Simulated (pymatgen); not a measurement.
# NaTiFeO₄: X-ray and neutron lines compared

NaTiFeO₄, orthorhombic, space group Pnma (No. 62), with a = 9.135 Å, b = 2.972 Å and c = 11.328 Å (computed by DFT). The two patterns below are simulations from the same structure, for Cu Kα₁ radiation (1.5406 Å) and neutrons of 1.5402 Å (without magnetic scattering). The axis Q = 4π sin θ/λ doesn’t depend on the wavelength, so lines of the same planes stand at the same place.

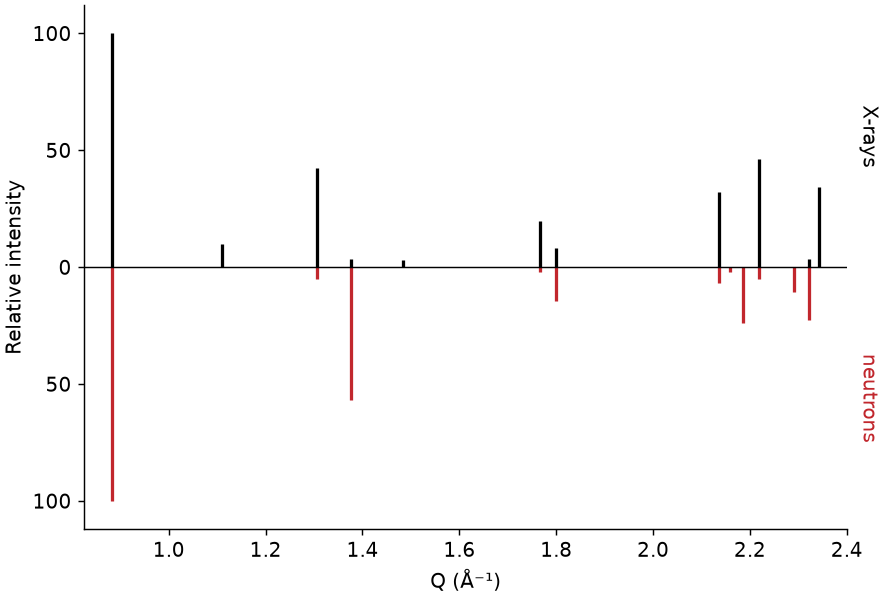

(101), at d = 7.111 Å, is the strongest line with both in the range shown. (200) goes from 4 % with X-rays to 57 % with neutrons. (004) goes from 46 % with X-rays to 5 % with neutrons. X-rays scatter from electrons, so Fe with 26 of them outweighs O with 8, and the atoms' scattering falls off towards high Q. Neutrons scatter from nuclei, without such a fall-off, and with scattering lengths that have nothing to do with the number of electrons: 9.4 fm for Fe, −3.4 fm for Ti, 3.6 fm for Na and 5.8 fm for O. The negative sign of Ti means a phase opposite to that of the other nuclei. Both patterns are scaled to their strongest line in the range shown, and some weak lines are left out. The run says nothing on whether this crystal structure is the stable one.

Measured cost of the runs behind these results (pymatgen, NaTiFeO4), all on 1 thread of Arm Neoverse V1, shared host:

| run | wall time |
| --- | --- |
| X-ray powder pattern | 1.5 s |
| neutron powder pattern | 1.5 s |
